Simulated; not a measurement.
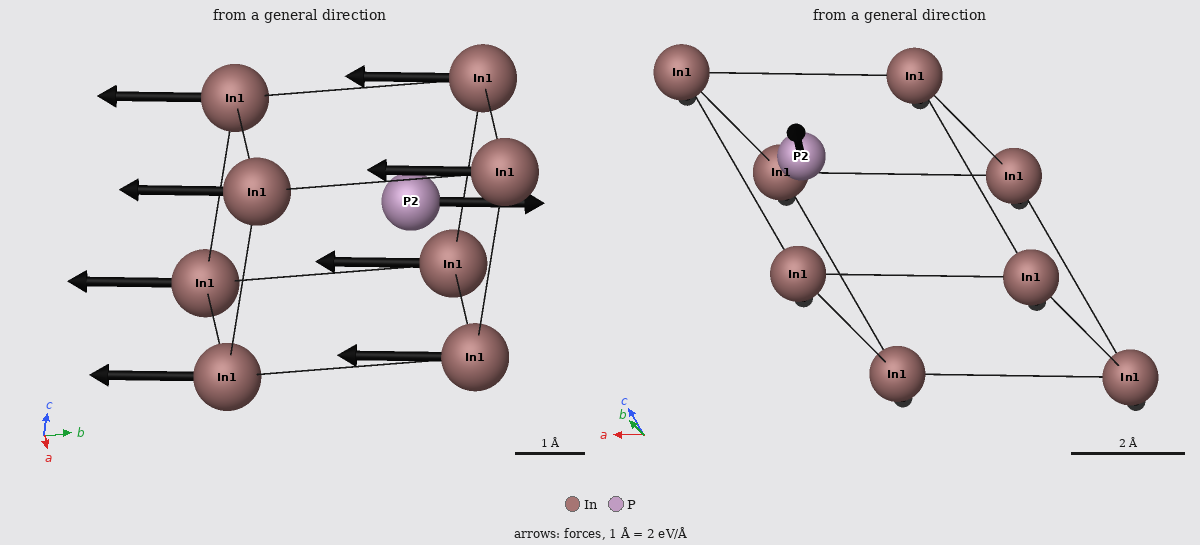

The figure gives a spheres-only picture of the atoms, viewed from two general directions. Lines trace the edges of the simulation cell. The arrows are the computed forces on the atoms.

System: InP. Calculation details: DFT PBE, scalar-relativistic, plane waves, PAW; E_cut = 420 eV, k-points on an 8×8×8 grid, Gaussian smearing of 0.05 eV, no spin polarisation.

### Do the forces show a relaxed structure?

No. The atoms still feel forces of up to about 3.1 eV/Å, far above a usual threshold of 0.01 to 0.03 eV/Å.

### Which atom has the biggest force on it?

In1 and P2, about 3.1 eV/Å.

The structure comes from a structure as deposited in the Crystallography Open Database. The cell was then strained or its atoms displaced on purpose. It was run through an electronic-structure code as a DFT input.

Run time: the PBE single point behind this (2 atoms in its input) took 4.3 s of wall time on one thread of Intel Xeon 6975P-C (Granite Rapids), with a peak memory of 0.44 GiB. The host was shared, and the program was a development build.
